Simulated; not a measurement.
# Electron bands of InSe, by element

A single layer of InSe with a hexagonal cell, 5.5 Å from its lowest to its highest nuclei; a = 4.000 Å in the plane. Calculated with the PBE functional and spin–orbit coupling (a plane-wave cutoff of 420 eV and 12 × 12 × 1 k-points). The size of the dots shows how much of each state lies on each element, as shares of the weight projected on atoms.

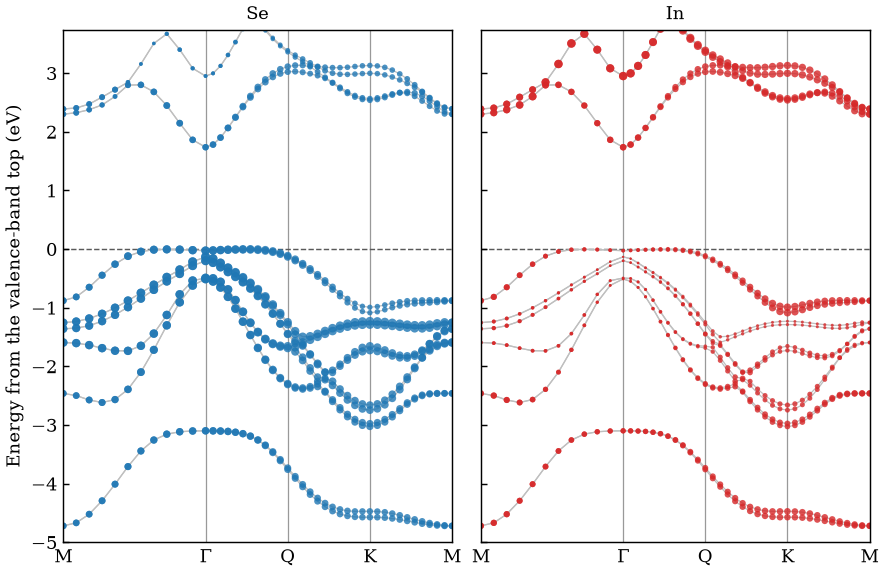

At the valence-band top, between Q and Γ (about 45 % of the way from Q), 78 % of the weight lies on Se and 22 % on In. At the conduction-band bottom, at Γ, 51 % of the weight lies on In and 49 % on Se. Along this path the valence-band top lies between Q and Γ (about 45 % of the way from Q) and the conduction-band bottom at Γ. The gap between them is 1.74 eV and indirect; the smallest vertical gap is 1.76 eV, at Γ. Another maximum, between Γ and M (about 27 % of the way from Γ), lies only 5 meV lower. Gaps from PBE tend to fall short of measured ones, often by a third or more.

Run time: 1.8 min on 4 threads of Arm Neoverse N1, shared host (SCF, fields at the nuclei and bands, PBE, spin-orbit, InSe, 4 atoms, k-mesh 12×12×1, cutoff 420 eV).
